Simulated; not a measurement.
# (F)2Al-S-SiH3 (AlF2H3SSi): single points with varied inputs

Aim: run (F)2Al-S-SiH3 (AlF2H3SSi) under a spread of inputs, and see what each costs and gives.

Method: the settings change from run to run; program: unnamed code, Gaussian basis.

## 1. The relaxed structure

The geometry comes from an earlier relaxation with r2SCAN-D4/def2-SVP; it is a stationary point, not always the lowest conformer.

8 atoms, charge 0, spin multiplicity 1.

Atoms are counted from 1 here; the program's logs count them from 0.

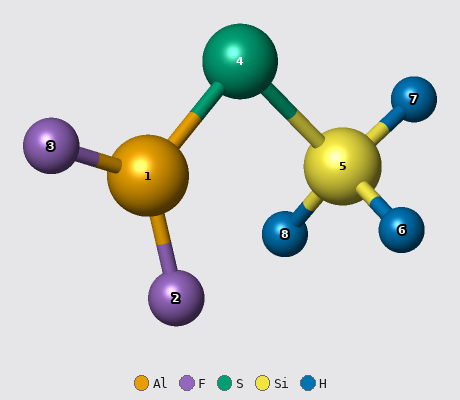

The structure; aluminium amber, fluorine purple, sulfur teal, silicon yellow, hydrogen blue; atoms are numbered from 1 in the order of the file.

## 2. BHLYP/def2-SVP

Options: multiplicity 3, restricted open-shell orbitals, D3(BJ) dispersion, the search for lower states set to full.

The input, in.yaml:

```yaml
crystal:
  periodic: [false, false, false]
  atoms:
    - {symbol: Al, position_ang: [-0.071159, -0.432186, -1.765609]}
    - {symbol: F, position_ang: [-1.370455, -1.180241, -1.058543]}
    - {symbol: F, position_ang: [0.181187, -0.608826, -3.386820]}
    - {symbol: S, position_ang: [1.226766, 0.740055, -0.512765]}
    - {symbol: Si, position_ang: [0.168380, 0.410952, 1.356232]}
    - {symbol: H, position_ang: [-1.220016, 0.944340, 1.285089]}
    - {symbol: H, position_ang: [0.948524, 1.162076, 2.377049]}
    - {symbol: H, position_ang: [0.136772, -1.036180, 1.705377]}
basis:
  gaussian: {orbitals: def2-SVP}
magnetization: {spin_polarized: false, initial_magnetization: 2}
hamiltonian: {xc: {name: BHLYP}, dispersion: d3bj}
scf: {lower_state_search: full}
output: {forces: true}
```

Command:

```console
$ dft run in.yaml --threads 4 --pin off --events-out ev --progress --plain --max-ram 3916MiB
```

The log of the run:

```text
Functional definition: BHLYP
  name "BHLYP"
  cite "Becke, J. Chem. Phys. 98, 1372 (1993) doi:10.1063/1.464304"
  cite "Becke, Phys. Rev. A 38, 3098 (1988) doi:10.1103/PhysRevA.38.3098"
  cite "Lee, Yang & Parr, Phys. Rev. B 37, 785 (1988) doi:10.1103/PhysRevB.37.785"
  parameter a = 0.5
  exchange = (1 - a)*b88_x + a*exact_x
  correlation = lyp_c
891 factors; integrals over basis functions are off by at most 1.2e-3 eV
mean field evaluation 1: about -30773.8482 eV, gradient 4.8e1 eV
mean field evaluation 2: about -30773.8717 eV, gradient 4.8e1 eV
mean field evaluation 4: about -30777.4227 eV, gradient 1.8e1 eV
mean field evaluation 8: about -30778.3553 eV, gradient 4.2e-1 eV
mean field evaluation 16: about -30778.3598 eV, gradient 2.4e-3 eV
mean field evaluation 32: about -30777.8150 eV, gradient 3.4e0 eV
mean field evaluation 64: about -30635.6527 eV, gradient 2.3e2 eV
mean field evaluation 96: about -30623.1561 eV, gradient 2.9e2 eV
mean field evaluation 128: about -30659.5392 eV, gradient 2.8e2 eV
mean field evaluation 160: about -30563.1466 eV, gradient 3.1e2 eV
mean field evaluation 192: about -30603.6148 eV, gradient 2.3e2 eV
mean field evaluation 224: about -30742.2735 eV, gradient 1.2e2 eV
mean field evaluation 256: about -30778.1367 eV, gradient 6.1e0 eV
mean field evaluation 288: about -30778.3596 eV, gradient 2.6e-1 eV
mean field evaluation 320: about -30778.3598 eV, gradient 6.8e-3 eV
mean field evaluation 352: about -30778.3598 eV, gradient 1.6e-3 eV
mean field evaluation 384: about -30670.5394 eV, gradient 2.0e2 eV
mean field evaluation 416: about -30753.3197 eV, gradient 9.0e1 eV
mean field -30778.35983161 eV, -1131.0838614899 hartree, gradient 4.8e-5 eV, S^2 2.000000; 16 other end points of the search recorded, 0 dependent functions left out
the calculation of the forces begins
reference -30778.36002407 eV, -1131.0838685628 hartree; 33, 31 occupied and 64, 66 virtual orbitals, 891 factors
Total energy: -30778.68603390 eV, -1131.0958492031 hartree
Atom 0 at    -0.071159    -0.432186    -1.765609 Å, force    -2.174259    -2.116274    -2.788468 eV/Å
Atom 1 at    -1.370455    -1.180241    -1.058543 Å, force    -0.068363     0.056444     0.468039 eV/Å
Atom 2 at     0.181187    -0.608826    -3.386820 Å, force     0.078180    -0.020981    -0.350420 eV/Å
Atom 3 at     1.226766     0.740055    -0.512765 Å, force     2.513714     2.060509     1.442529 eV/Å
Atom 4 at     0.168380     0.410952     1.356232 Å, force    -0.660993    -0.001778     2.142525 eV/Å
Atom 5 at    -1.220016     0.944340     1.285089 Å, force     0.324088    -0.047879    -0.319180 eV/Å
Atom 6 at     0.948524     1.162076     2.377049 Å, force    -0.153675    -0.150808    -0.220134 eV/Å
Atom 7 at     0.136772    -1.036180     1.705377 Å, force     0.141308     0.220766    -0.374890 eV/Å
Dipole moment:     0.455252     0.524406     0.958184 e Å
```

It took 31 s on 4 threads of Arm Neoverse N1, shared host.

Largest force 4.121 eV/Å, dipole 5.68 D.

## 3. wB97M-V/6-31G

Options: the search for lower states set to off.

in.yaml, as its differences from that of step 2:

```diff
@@ -12,6 +12,5 @@
 basis:
-  gaussian: {orbitals: def2-SVP}
-magnetization: {spin_polarized: false, initial_magnetization: 2}
-hamiltonian: {xc: {name: BHLYP}, dispersion: d3bj}
-scf: {lower_state_search: full}
+  gaussian: {orbitals: 6-31G}
+hamiltonian: {xc: {name: wB97M-V}}
+scf: {lower_state_search: off}
 output: {forces: true}
```

Same command.

The log of the run:

```text
Functional definition: wB97M-V
  name "wB97M-V"
  cite "Mardirossian & Head-Gordon, J. Chem. Phys. 144, 214110 (2016) doi:10.1063/1.4952647"
  cite "Becke, J. Chem. Phys. 107, 8554 (1997) doi:10.1063/1.475007"
  cite "Vydrov & Van Voorhis, J. Chem. Phys. 133, 244103 (2010) doi:10.1063/1.3521275"
  # Of w^i u^j: cxij and so on, Table III.
  parameter omega = 0.3/bohr
  parameter cx = 0.15
  parameter cx01 = 1.007
  parameter cx10 = 0.259
  parameter css00 = 0.443
  parameter css04 = -1.437
  parameter css10 = -4.535
  parameter css20 = -3.390
  parameter css43 = 4.278
  parameter cos00 = 1.000
  parameter cos10 = 1.358
  parameter cos20 = 2.924
  parameter cos21 = -8.812
  parameter cos60 = -1.390
  parameter cos61 = 9.142
  parameter b = 6.0
  parameter c = 0.01
  gx(w, u) = 1 - cx + cx01*u + cx10*w
  gss(w, u) = css00 + css04*u^4 + css10*w + css20*w^2 + css43*w^4*u^3
  gos(w, u) = cos00 + cos10*w + (cos20 + cos21*u)*w^2 + (cos60 + cos61*u)*w^6
  exchange = spin_sum(e_x_unif_sr(omega)*gx(b97_w, b97_u_x)) + cx*exact_x_sr(omega) + exact_x_lr(omega)
  correlation = spin_sum(e_c_pw_mod_same_spin*gss(b97_w, b97_u_same))
      + integral(e_c_pw_mod_opposite_spin*gos(b97_w_opposite, b97_u_opposite)) + vv10(b, c)
these checks for a lower state are left out or cut short: stability, starts, cluster_reference, orbital_swaps, neighbouring_geometries, increment
670 factors; integrals over basis functions are off by at most 1.8e-4 eV
288 factors; integrals over basis functions are off by at most 3.0e-6 eV
mean field evaluation 1: about -30786.0190 eV, gradient 4.5e1 eV
mean field evaluation 2: about -30786.1045 eV, gradient 5.3e1 eV
mean field evaluation 4: about -30790.0411 eV, gradient 1.3e0 eV
mean field evaluation 8: about -30790.1072 eV, gradient 6.8e-2 eV
mean field evaluation 16: about -30790.1073 eV, gradient 8.2e-5 eV
mean field -30790.10728020 eV, -1131.5155722630 hartree, gradient 2.4e-6 eV, S^2 0.000000; 0 other end points of the search recorded, 0 dependent functions left out
the calculation of the forces begins
reference -30790.10733854 eV, -1131.5155744071 hartree; 32, 32 occupied and 31, 31 virtual orbitals, 670 factors
Total energy: -30790.10733854 eV, -1131.5155744071 hartree
Atom 0 at    -0.071159    -0.432186    -1.765609 Å, force     0.475204     0.322874    -0.032379 eV/Å
Atom 1 at    -1.370455    -1.180241    -1.058543 Å, force    -0.994411    -0.566790     0.562458 eV/Å
Atom 2 at     0.181187    -0.608826    -3.386820 Å, force     0.133203    -0.189780    -1.301436 eV/Å
Atom 3 at     1.226766     0.740055    -0.512765 Å, force     0.840907     0.479879    -0.474757 eV/Å
Atom 4 at     0.168380     0.410952     1.356232 Å, force    -0.432122    -0.013299     1.324945 eV/Å
Atom 5 at    -1.220016     0.944340     1.285089 Å, force    -0.026610     0.006687    -0.054476 eV/Å
Atom 6 at     0.948524     1.162076     2.377049 Å, force    -0.004129     0.001783     0.018842 eV/Å
Atom 7 at     0.136772    -1.036180     1.705377 Å, force     0.007957    -0.041354    -0.043198 eV/Å
Dipole moment:    -0.096218     0.028794     0.441307 e Å
Checks for a lower state left out: stability, starts, cluster_reference, orbital_swaps, neighbouring_geometries, increment
```

Run time: 5 s. Hardware: 4 threads of Arm Neoverse N1, shared host.

Largest force 1.394 eV/Å, dipole 2.17 D.

## 4. SVWN5/6-31G*

Set apart from the defaults: the search for lower states set to off.

in.yaml, as its differences from that of step 3:

```diff
@@ -12,5 +12,4 @@
 basis:
-  gaussian: {orbitals: 6-31G}
-hamiltonian: {xc: {name: wB97M-V}}
+  gaussian: {orbitals: "6-31G*"}
+hamiltonian: {xc: {name: SVWN5}}
 scf: {lower_state_search: off}
-output: {forces: true}
```

The command is unchanged.

The log of the run:

```text
Functional definition: SVWN5
  name "SVWN5"
  cite "Dirac, Proc. Camb. Phil. Soc. 26, 376 (1930) doi:10.1017/S0305004100016108"
  cite "Slater, Phys. Rev. 81, 385 (1951) doi:10.1103/PhysRev.81.385"
  cite "Vosko, Wilk & Nusair, Can. J. Phys. 58, 1200 (1980) doi:10.1139/p80-159"
  exchange = slater_x
  correlation = vwn5_c
these checks for a lower state are left out or cut short: stability, starts, cluster_reference, orbital_swaps, neighbouring_geometries, increment
1008 factors; their error is unknown
mean field evaluation 1: about -30660.2595 eV, gradient 4.9e1 eV
mean field evaluation 2: about -30645.5559 eV, gradient 1.1e2 eV
mean field evaluation 4: about -30664.4544 eV, gradient 5.1e0 eV
mean field evaluation 8: about -30664.5351 eV, gradient 1.3e-1 eV
mean field evaluation 16: about -30664.4710 eV, gradient 4.0e-5 eV
mean field -30664.47097700 eV, -1126.8985232797 hartree, gradient 4.8e-6 eV, S^2 0.000000; 0 other end points of the search recorded, 0 dependent functions left out
reference -30664.47102326 eV, -1126.8985249798 hartree; 32, 32 occupied and 61, 61 virtual orbitals, 1008 factors
Total energy: -30664.47102326 eV, -1126.8985249798 hartree
Checks for a lower state left out: stability, starts, cluster_reference, orbital_swaps, neighbouring_geometries, increment
```

It took 0.55 s on 4 threads of Arm Neoverse N1, shared host.

## 5. B3LYP/def2-mTZVPP

Set apart from the defaults: a grid of angular degree 23.

in.yaml, as its differences from that of step 4:

```diff
@@ -12,4 +12,4 @@
 basis:
-  gaussian: {orbitals: "6-31G*"}
-hamiltonian: {xc: {name: SVWN5}}
-scf: {lower_state_search: off}
+  gaussian: {orbitals: def2-mTZVPP, final_grid: {core_spheres: 8, valence_spheres: 7, degree: 23}}
+hamiltonian: {xc: {name: B3LYP}}
+scf: {omitted_lower_state_checks: [starts]}
```

Same command.

The log of the run:

```text
Functional definition: B3LYP
  name "B3LYP"
  cite "Stephens, Devlin, Chabalowski & Frisch, J. Phys. Chem. 98, 11623 (1994) doi:10.1021/j100096a001"
  cite "Becke, Phys. Rev. A 38, 3098 (1988) doi:10.1103/PhysRevA.38.3098"
  cite "Lee, Yang & Parr, Phys. Rev. B 37, 785 (1988) doi:10.1103/PhysRevB.37.785"
  cite "Vosko, Wilk & Nusair, Can. J. Phys. 58, 1200 (1980) doi:10.1139/p80-159"
  parameter a0 = 0.2
  parameter ax = 0.72
  parameter ac = 0.81
  exchange = (1 - a0 - ax)*slater_x + ax*b88_x + a0*exact_x
  correlation = (1 - ac)*vwn_rpa_c + ac*lyp_c
these checks for a lower state are left out or cut short: starts
1226 factors; their error is unknown
mean field evaluation 1: about -30797.9498 eV, gradient 5.7e1 eV
mean field evaluation 2: about -30787.5597 eV, gradient 1.0e2 eV
mean field evaluation 4: about -30802.8231 eV, gradient 3.0e0 eV
mean field evaluation 8: about -30802.8484 eV, gradient 3.5e-2 eV
mean field evaluation 16: about -30802.9941 eV, gradient 2.5e-5 eV
mean field -30802.99406912 eV, -1131.9891530210 hartree, gradient 2.5e-5 eV, S^2 0.000000; 0 other end points of the search recorded, 0 dependent functions left out
reference -30802.99436709 eV, -1131.9891639711 hartree; 32, 32 occupied and 107, 107 virtual orbitals, 1226 factors
Total energy: -30802.99436709 eV, -1131.9891639711 hartree
Checks for a lower state left out: starts
```

Wall time 1.6 s (4 threads of Arm Neoverse N1, shared host).

## 6. All runs side by side

```
            level  charge  multiplicity  geometry  functions  energy (eV)    time
   BHLYP/def2-SVP       0             3   relaxed         97   -30778.686    31 s
    wB97M-V/6-31G       0             1   relaxed         63   -30790.107     5 s
     SVWN5/6-31G*       0             1   relaxed         93   -30664.471  0.55 s
B3LYP/def2-mTZVPP       0             1   relaxed        139   -30802.994   1.6 s
```

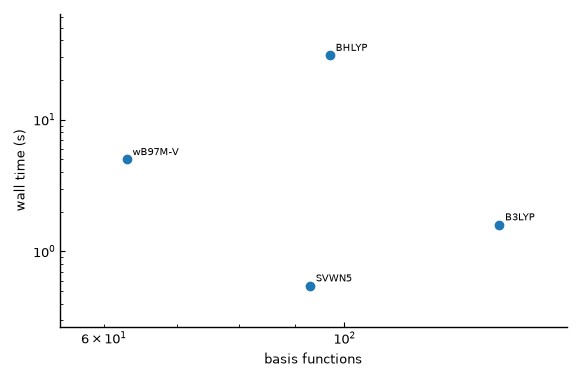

Wall time against the number of basis functions (shared host).

## 7. Results

```
                                         quantity                 value
                                             runs                     4
                                         quickest  SVWN5/6-31G*, 0.55 s
                                          slowest  BHLYP/def2-SVP, 31 s
spread of total energies, same state and geometry              138.5 eV
```

What this shows: Run time spans a factor of 56, from SVWN5/6-31G* to BHLYP/def2-SVP. The jobs differ in tasks and options as well as level. Total energies at one charge and spin differ by 139 eV between levels, so only differences within one level mean anything. At the r2SCAN-D4/def2-SVP geometry and in the same state, the sound runs without point charges leave forces up to 1.39 eV/Å (wB97M-V/6-31G).
